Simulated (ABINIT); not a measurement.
# Quasiparticle gap of BP (P6_3mc) in ABINIT, part 2 of 3

How does a plane-wave GW calculation on BP (P6_3mc) run from the first input to the gap?

ABINIT 10.8.3; LDA and many-body steps on it, plane waves. Known limits of the many-body steps: not at the basis limit; coarse k mesh.

So far. Step 2 (Ground state): The gap is indirect, with the least direct gap 1.80 eV higher.

**3. Bands along the symmetry lines**

Level of this step: DFT, LDA, plane waves, norm-conserving pseudopotentials (ABINIT).

Levels along a band path, at the cheap level, show where the edges lie and whether the meshes to come will hold them.

Input file run.abi:

```
acell 3*1.0 Angstrom
rprim 
  3.188315636131 0.000000000018 0.000000000000
  -1.594157818081 2.761162336164 0.000000000000
  0.000000000000 0.000000000000 5.290073530000
ntypat 2
znucl 5 15
natom 4
typat 1 1 2 2
xred 
  0.666666666667 0.333333333333 0.500407340000
  0.333333333333 0.666666666667 0.000407340000
  0.666666666667 0.333333333333 0.874592660000
  0.333333333333 0.666666666667 0.374592660000
pp_dirpath "pseudos"
pseudos "B.upf, P.upf"
ecut 34
iscf -2
irdden 1
kptopt 0
nkpt 75
kpt 
  0.00000000 0.00000000 0.00000000
  0.06250000 0.00000000 0.00000000
  0.12500000 0.00000000 0.00000000
  0.18750000 0.00000000 0.00000000
  0.25000000 0.00000000 0.00000000
  0.31250000 0.00000000 0.00000000
  0.37500000 0.00000000 0.00000000
  0.43750000 0.00000000 0.00000000
  0.50000000 0.00000000 0.00000000
  0.47916667 0.04166667 0.00000000
  0.45833333 0.08333333 0.00000000
  0.43750000 0.12500000 0.00000000
  0.41666666 0.16666666 0.00000000
  0.39583333 0.20833333 0.00000000
  0.37500000 0.25000000 0.00000000
  0.35416666 0.29166666 0.00000000
  0.33333333 0.33333333 0.00000000
  0.29166666 0.29166666 0.00000000
  0.25000000 0.25000000 0.00000000
  0.20833333 0.20833333 0.00000000
  0.16666666 0.16666666 0.00000000
  0.12500000 0.12500000 0.00000000
  0.08333333 0.08333333 0.00000000
  0.04166667 0.04166667 0.00000000
  0.00000000 0.00000000 0.00000000
  0.00000000 0.00000000 0.06250000
  0.00000000 0.00000000 0.12500000
  0.00000000 0.00000000 0.18750000
  0.00000000 0.00000000 0.25000000
  0.00000000 0.00000000 0.31250000
  0.00000000 0.00000000 0.37500000
  0.00000000 0.00000000 0.43750000
  0.00000000 0.00000000 0.50000000
  0.06250000 0.00000000 0.50000000
  0.12500000 0.00000000 0.50000000
  0.18750000 0.00000000 0.50000000
  0.25000000 0.00000000 0.50000000
  0.31250000 0.00000000 0.50000000
  0.37500000 0.00000000 0.50000000
  0.43750000 0.00000000 0.50000000
  0.50000000 0.00000000 0.50000000
  0.47916667 0.04166667 0.50000000
  0.45833333 0.08333333 0.50000000
  0.43750000 0.12500000 0.50000000
  0.41666666 0.16666666 0.50000000
  0.39583333 0.20833333 0.50000000
  0.37500000 0.25000000 0.50000000
  0.35416666 0.29166666 0.50000000
  0.33333333 0.33333333 0.50000000
  0.29166666 0.29166666 0.50000000
  0.25000000 0.25000000 0.50000000
  0.20833333 0.20833333 0.50000000
  0.16666666 0.16666666 0.50000000
  0.12500000 0.12500000 0.50000000
  0.08333333 0.08333333 0.50000000
  0.04166667 0.04166667 0.50000000
  0.00000000 0.00000000 0.50000000
  0.50000000 0.00000000 0.50000000
  0.50000000 0.00000000 0.43750000
  0.50000000 0.00000000 0.37500000
  0.50000000 0.00000000 0.31250000
  0.50000000 0.00000000 0.25000000
  0.50000000 0.00000000 0.18750000
  0.50000000 0.00000000 0.12500000
  0.50000000 0.00000000 0.06250000
  0.50000000 -0.00000000 0.00000000
  0.33333333 0.33333333 0.50000000
  0.33333333 0.33333333 0.43750000
  0.33333333 0.33333333 0.37500000
  0.33333333 0.33333333 0.31250000
  0.33333333 0.33333333 0.25000000
  0.33333333 0.33333333 0.18750000
  0.33333333 0.33333333 0.12500000
  0.33333333 0.33333333 0.06250000
  0.33333333 0.33333333 0.00000000
istwfk *1
nband 15
nbdbuf 2
tolwfr 1e-08
nstep 40
prtwf 0
prtvol 0
indata_prefix "in"
outdata_prefix "out"
tmpdata_prefix "tmp"
```

Launch:

```bash
$ OMP_NUM_THREADS=1 mpirun -n 4 abinit run.abi > log
```

Numbers of over 12 decimals in the logs are rounded to 6 here.

Output:

```text
.Version 10.8.3 of ABINIT. v10.8.2 released Aug 2026.

 Symmetries : space group P6_3 m c (#186); Bravais hP (primitive hexag.)
[... echo of the input left out ...]
== DATASET  1 ==================================================================
-   mpi_nproc: 4, omp_nthreads: 1 (-1 if OMP is not activated)

--- !DatasetInfo
iteration_state: {dtset: 1, }
dimensions: {natom: 4, nkpt: 75, mband: 15, nsppol: 1, nspinor: 1, nspden: 1, mpw: 3006, }
cutoff_energies: {ecut:  34.0, pawecutdg:  -1.0, }
electrons: {nelect:   1.60000000E+01, charge:   0.00000000E+00, occopt:   1.00000000E+00, tsmear:   1.00000000E-02, }

 Real(R)+Recip(G) space primitive vectors, cartesian coordinates (Bohr,Bohr^-1):
 R(1)=  6.0250434  0.0000000  0.0000000  G(1)=  0.1659739  0.0958251  0.0000000
 R(2)= -3.0125217  5.2178406  0.0000000  G(2)=  0.0000000  0.1916502  0.0000000
 R(3)=  0.0000000  0.0000000  9.9967902  G(3)=  0.0000000  0.0000000  0.1000321
 Unit cell volume ucvol=  3.1427625E+02 bohr^3
 Angles (23,13,12)=  9.00000000E+01  9.00000000E+01  1.20000000E+02 degrees

 getcut: wavevector=  0.0000  0.0000  0.0000  ngfft=  32  32  54
         ecut(hartree)=     34.000   => boxcut(ratio)=   2.02342

--- Pseudopotential description ------------------------------------------------
- B Generated using ONCVPSP code by D. R. Hamann
-  5.00000   3.00000  180309                  znucl, zion, pspdat
12 -1012 1 -1 1498                            pspcod,pspxc,lmax,lloc,mmax
     nproj     2     2     0
  pspatm : epsatm=    3.19369156
         --- l  ekb(1:nproj) -->
             0    8.437831    1.245441
             1   -3.670611   -0.766497
 pspatm: atomic psp has been read  and splines computed

- P Generated using ONCVPSP code by D. R. Hamann
- 15.00000   5.00000  180309                  znucl, zion, pspdat
12 -1012 2 -1 1298                            pspcod,pspxc,lmax,lloc,mmax
     nproj     2     2     2
  pspatm : epsatm=    7.03163270
         --- l  ekb(1:nproj) -->
             0    6.795192    1.078292
[...]
pspatm: atomic psp has been read  and splines computed

--------------------------------------------------------------------------------

================================================================================
 prteigrs : about to open file out_EIG
 Non-SCF case, kpt    1 (  0.00000  0.00000  0.00000), residuals and eigenvalues=
  7.18E-09  2.76E-09  7.13E-09  4.10E-09  7.85E-09  7.82E-09  3.89E-09  7.78E-09
  2.27E-09  5.06E-09  4.40E-09  7.10E-09  4.84E-09  6.50E-09  4.33E-06
 -2.9922E-01 -1.8008E-01 -6.4217E-02  2.0195E-01  2.0195E-01  2.6336E-01
  2.7940E-01  2.7940E-01  3.7971E-01  3.7971E-01  3.9606E-01  3.9734E-01
[...]
Non-SCF case, kpt    2 (  0.06250  0.00000  0.00000), residuals and eigenvalues=
  9.06E-09  9.87E-09  6.24E-09  4.34E-09  7.29E-09  2.73E-09  7.30E-09  3.22E-09
[...]
Non-SCF case, kpt   74 (  0.33333  0.33333  0.06250), residuals and eigenvalues=
[...]
Non-SCF case, kpt   75 (  0.33333  0.33333  0.00000), residuals and eigenvalues=
[...]
-1.3951E-01 -1.3951E-01  2.7906E-03  1.1175E-02  1.1175E-02  9.4802E-02
  9.4802E-02  1.0251E-01  3.1339E-01  5.4665E-01  5.4665E-01  5.5833E-01
[...]
--- !ResultsGS
iteration_state: {dtset: 1, }
comment   : Summary of ground state results
lattice_vectors:
- [  6.0250434,   0.0000000,   0.0000000, ]
- [ -3.0125217,   5.2178406,   0.0000000, ]
- [  0.0000000,   0.0000000,   9.9967902, ]
lattice_lengths: [   6.02504,    6.02504,    9.99679, ]
lattice_angles: [ 90.000,  90.000, 120.000, ] # degrees, (23, 13, 12)
lattice_volume:   3.1427625E+02
convergence: {deltae:  0.000E+00, res2:  0.000E+00, residm:  9.999E-09, diffor:  0.000E+00, }
etotal    :  -1.98888109E+01
entropy   :   0.00000000E+00
fermie    :   2.79400463E-01
cartesian_stress_tensor: null
pressure_GPa: null
xred      :
- [  6.6667E-01,   3.3333E-01,   5.0041E-01,  B]
- [  3.3333E-01,   6.6667E-01,   4.0734E-04,  B]
- [  6.6667E-01,   3.3333E-01,   8.7459E-01,  P]
- [  3.3333E-01,   6.6667E-01,   3.7459E-01,  P]
cartesian_forces: null
force_length_stats: {min: null, max: null, mean: null, }

 Integrated electronic density in atomic spheres:
 ------------------------------------------------
 Atom  Sphere_radius  Integrated_density
[...]
================================================================================

 ----iterations are completed or convergence reached----

 Mean square residual over all n,k,spin=   51.331E-10; max=  99.995E-10
 reduced coordinates (array xred) for    4 atoms
[...]
0.666666666667      0.333333333333      0.874592660000
       0.333333333333      0.666666666667      0.374592660000

 cartesian coordinates (angstrom) at end:
    1      1.594158     0.920387     2.647192
    2     -1.033e-11     1.840775     0.00215486
    3      1.594158     0.920387     4.626659
    4     -1.033e-11     1.840775     1.981623
 length scales=  1.889726125908  1.889726125908  1.889726125908 bohr
              =  1.000000000000  1.000000000000  1.000000000000 angstroms
 prteigrs : about to open file out_EIG
 Eigenvalues (hartree) for nkpt=  75  k points:
 kpt#   1, nband= 15, wtk=  1.00000, kpt=  0.0000  0.0000  0.0000 (reduced coord)
[...]
kpt#   2, nband= 15, wtk=  1.00000, kpt=  0.0625  0.0000  0.0000 (reduced coord)
[...]
kpt#   3, nband= 15, wtk=  1.00000, kpt=  0.1250  0.0000  0.0000 (reduced coord)
[...]
kpt#  74, nband= 15, wtk=  1.00000, kpt=  0.3333  0.3333  0.0625 (reduced coord)
  -0.13917   -0.13917    0.00341    0.00833    0.00833    0.09852    0.09852    0.10073
   0.31648    0.53232    0.53232    0.55800    0.57102    0.57102    0.61615
 kpt#  75, nband= 15, wtk=  1.00000, kpt=  0.3333  0.3333  0.0000 (reduced coord)
  -0.13951   -0.13951    0.00279    0.01117    0.01117    0.09480    0.09480    0.10251
   0.31339    0.54665    0.54665    0.55833    0.57058    0.57058    0.60290

== END DATASET(S) ==============================================================
================================================================================

 -outvars: echo values of variables after computation  --------
            nband          15
             nkpt          75
          spgroup         186
 [... the other variables as echoed above ...]

 Calculation completed.
```

It took 9.8 s on 4 MPI ranks of Arm Neoverse V2, shared host; peak memory 0.29 GiB; 39 s of CPU time.

This step gave:

- gap: 0.9249 eV
- k of the valence top: 0, 0, 0
- k of the conduction bottom: 0.3333, 0.3333, 0
- least direct gap: 2.730 eV

The gap is 0.925 eV, as in the run before at this level.

The electronic bands at the labelled points (eV, zero at the top of the highest filled band; v1 is the highest filled band, c1 the lowest empty one):

```csv
point,v4,v3,v2,v1,c1,c2,c3,c4
Γ,-2.11,-0.44,0.00,0.00,2.73,2.73,3.17,3.21
M,-6.41,-4.34,-4.25,-2.06,1.13,3.70,4.45,4.66
K,-7.30,-5.02,-5.02,-4.81,0.92,7.27,7.27,7.59
Γ,-2.11,-0.44,0.00,0.00,2.73,2.73,3.17,3.21
A,-1.28,-1.28,-1.28,-1.28,3.67,3.67,4.13,4.13
L,-3.44,-3.44,-3.32,-3.32,2.12,2.12,2.67,2.67
H,-6.50,-6.50,-2.85,-2.85,3.13,3.13,4.78,4.78
A,-1.28,-1.28,-1.28,-1.28,3.67,3.67,4.13,4.13
jump to L,-3.44,-3.44,-3.32,-3.32,2.12,2.12,2.67,2.67
M,-6.41,-4.34,-4.25,-2.06,1.13,3.70,4.45,4.66
jump to H,-6.50,-6.50,-2.85,-2.85,3.13,3.13,4.78,4.78
K,-7.30,-5.02,-5.02,-4.81,0.92,7.27,7.27,7.59
```

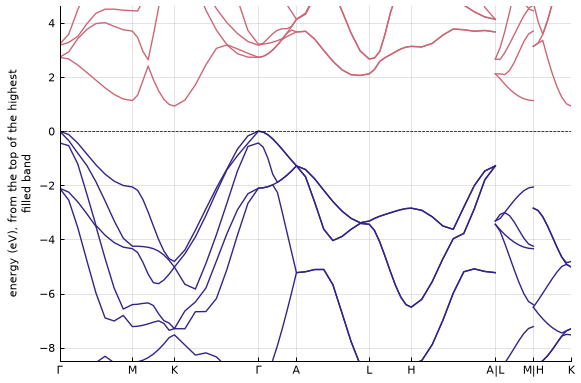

Electronic bands along the path; lines of filled and empty bands in two colours.

**4. Empty states on the mesh, 3×3×2 mesh, 38 bands**

The sums over transitions need many empty states on a uniform mesh; this step solves for them.

Input file run.abi:

```
acell 3*1.0 Angstrom
rprim 
  3.188315636131 0.000000000018 0.000000000000
  -1.594157818081 2.761162336164 0.000000000000
  0.000000000000 0.000000000000 5.290073530000
ntypat 2
znucl 5 15
natom 4
typat 1 1 2 2
xred 
  0.666666666667 0.333333333333 0.500407340000
  0.333333333333 0.666666666667 0.000407340000
  0.666666666667 0.333333333333 0.874592660000
  0.333333333333 0.666666666667 0.374592660000
pp_dirpath "pseudos"
pseudos "B.upf, P.upf"
ecut 34
ngkpt 3 3 2
nshiftk 1
shiftk 0 0 0
kptopt 1
chksymbreak 0
iscf -2
irdden 1
istwfk *1
nband 38
nbdbuf 4
tolwfr 1e-09
nstep 60
prtvol 0
indata_prefix "in"
outdata_prefix "out"
tmpdata_prefix "tmp"
```

Output:

```text
.Version 10.8.3 of ABINIT. v10.8.2 released Aug 2026.

 Symmetries : space group P6_3 m c (#186); Bravais hP (primitive hexag.)
[... echo of the input left out ...]
== DATASET  1 ==================================================================
-   mpi_nproc: 4, omp_nthreads: 1 (-1 if OMP is not activated)

--- !DatasetInfo
iteration_state: {dtset: 1, }
dimensions: {natom: 4, nkpt: 6, mband: 38, nsppol: 1, nspinor: 1, nspden: 1, mpw: 2994, }
cutoff_energies: {ecut:  34.0, pawecutdg:  -1.0, }
electrons: {nelect:   1.60000000E+01, charge:   0.00000000E+00, occopt:   1.00000000E+00, tsmear:   1.00000000E-02, }

 Real(R)+Recip(G) space primitive vectors, cartesian coordinates (Bohr,Bohr^-1):
 R(1)=  6.0250434  0.0000000  0.0000000  G(1)=  0.1659739  0.0958251  0.0000000
 R(2)= -3.0125217  5.2178406  0.0000000  G(2)=  0.0000000  0.1916502  0.0000000
 R(3)=  0.0000000  0.0000000  9.9967902  G(3)=  0.0000000  0.0000000  0.1000321
 Unit cell volume ucvol=  3.1427625E+02 bohr^3
 Angles (23,13,12)=  9.00000000E+01  9.00000000E+01  1.20000000E+02 degrees

 getcut: wavevector=  0.0000  0.0000  0.0000  ngfft=  32  32  54
         ecut(hartree)=     34.000   => boxcut(ratio)=   2.02342

--- Pseudopotential description ------------------------------------------------
- B Generated using ONCVPSP code by D. R. Hamann
-  5.00000   3.00000  180309                  znucl, zion, pspdat
12 -1012 1 -1 1498                            pspcod,pspxc,lmax,lloc,mmax
     nproj     2     2     0
  pspatm : epsatm=    3.19369156
         --- l  ekb(1:nproj) -->
             0    8.437831    1.245441
             1   -3.670611   -0.766497
 pspatm: atomic psp has been read  and splines computed

- P Generated using ONCVPSP code by D. R. Hamann
- 15.00000   5.00000  180309                  znucl, zion, pspdat
12 -1012 2 -1 1298                            pspcod,pspxc,lmax,lloc,mmax
     nproj     2     2     2
  pspatm : epsatm=    7.03163270
         --- l  ekb(1:nproj) -->
             0    6.795192    1.078292
[...]
pspatm: atomic psp has been read  and splines computed

--------------------------------------------------------------------------------

================================================================================
 prteigrs : about to open file out_EIG
 Non-SCF case, kpt    1 (  0.00000  0.00000  0.00000), residuals and eigenvalues=
  9.61E-10  6.51E-10  8.49E-10  1.48E-10  4.41E-10  4.10E-10  3.64E-10  6.37E-10
  2.28E-10  9.21E-10  4.76E-10  1.12E-10  3.66E-10  9.46E-10  3.96E-10  2.70E-10
  5.66E-10  1.35E-10  3.67E-10  9.87E-10  3.89E-10  9.64E-10  3.49E-10  3.03E-10
[...]
7.29E-10  7.66E-10  4.75E-10  3.14E-06  8.32E-04  3.31E-04
 -2.9922E-01 -1.8008E-01 -6.4217E-02  2.0195E-01  2.0195E-01  2.6336E-01
  2.7940E-01  2.7940E-01  3.7971E-01  3.7971E-01  3.9606E-01  3.9734E-01
[...]
1.1529E+00  1.2710E+00  1.2710E+00  1.2885E+00  1.2998E+00  1.4375E+00
  1.4771E+00  1.4943E+00
 prteigrs : prtvol=0 or 1, do not print more k-points.

--- !ResultsGS
iteration_state: {dtset: 1, }
comment   : Summary of ground state results
lattice_vectors:
- [  6.0250434,   0.0000000,   0.0000000, ]
- [ -3.0125217,   5.2178406,   0.0000000, ]
- [  0.0000000,   0.0000000,   9.9967902, ]
lattice_lengths: [   6.02504,    6.02504,    9.99679, ]
lattice_angles: [ 90.000,  90.000, 120.000, ] # degrees, (23, 13, 12)
lattice_volume:   3.1427625E+02
convergence: {deltae:  0.000E+00, res2:  0.000E+00, residm:  9.873E-10, diffor:  0.000E+00, }
etotal    :  -1.98888109E+01
entropy   :   0.00000000E+00
fermie    :   2.79400463E-01
cartesian_stress_tensor: null
pressure_GPa: null
xred      :
- [  6.6667E-01,   3.3333E-01,   5.0041E-01,  B]
- [  3.3333E-01,   6.6667E-01,   4.0734E-04,  B]
- [  6.6667E-01,   3.3333E-01,   8.7459E-01,  P]
- [  3.3333E-01,   6.6667E-01,   3.7459E-01,  P]
cartesian_forces: null
force_length_stats: {min: null, max: null, mean: null, }

 Integrated electronic density in atomic spheres:
 ------------------------------------------------
 Atom  Sphere_radius  Integrated_density
[...]
================================================================================

 ----iterations are completed or convergence reached----

 Mean square residual over all n,k,spin=   49.296E-11; max=  98.729E-11
 reduced coordinates (array xred) for    4 atoms
[...]
0.666666666667      0.333333333333      0.874592660000
       0.333333333333      0.666666666667      0.374592660000

 cartesian coordinates (angstrom) at end:
    1      1.594158     0.920387     2.647192
    2     -1.033e-11     1.840775     0.00215486
    3      1.594158     0.920387     4.626659
    4     -1.033e-11     1.840775     1.981623
 length scales=  1.889726125908  1.889726125908  1.889726125908 bohr
              =  1.000000000000  1.000000000000  1.000000000000 angstroms
 prteigrs : about to open file out_EIG
 Eigenvalues (hartree) for nkpt=   6  k points:
 kpt#   1, nband= 38, wtk=  0.05556, kpt=  0.0000  0.0000  0.0000 (reduced coord)
[...]
0.62011    0.65184    0.70983    0.73562    0.74804    0.74804    0.81317    0.89310
   0.92232    0.92232    1.10149    1.10149    1.12412    1.15293    1.15293    1.27100
   1.27100    1.28849    1.29975    1.43748    1.47714    1.49428
 prteigrs : prtvol=0 or 1, do not print more k-points.

== END DATASET(S) ==============================================================
================================================================================

 -outvars: echo values of variables after computation  --------
            nband          38
             nkpt           6
          spgroup         186
 [... the other variables as echoed above ...]

 Calculation completed.
```

It took 4.9 s on 4 MPI ranks; peak memory 0.25 GiB; 19 s of CPU time.

This step gave:

```
gap                                                           : 0.9249 eV
k of the valence top                                          : 0, 0, 0
k of the conduction bottom                                    : 0.3333, 0.3333, 0
least direct gap                                              : 2.730 eV
k points computed                                             : 6
lowest point of the top converged band, above the valence top : 26.14 eV
```

On this mesh the gap is 0.925 eV.

[end of part 2 of 3]

[Paths, hosts, dates, memory and timing lines, banners, echoed tables and standing remarks are left out of the program output.]

[Logs are printed without paths, hosts, clocks, repeated set-up lines and the standing remarks that a program may print on its own settings, such as how far it seeks lower states.]

[Runs of the session that timed out or met a known fault of the program may be left out.]

[Hosts, paths, dates, database ids (printed as entryN), source tags and the programs' standing remarks are cut or masked in the printed files.]

[G0W0 gaps are taken among the corrected bands and points alone; a level outside them can change the order at an edge.]

[Where the unnamed code stands beside ABINIT at settings called matched, ABINIT's density can come from a denser mesh and the files from another edition; pairs whose starting gaps differed by over 0.03 eV were left out, so agreement reads better than it is.]
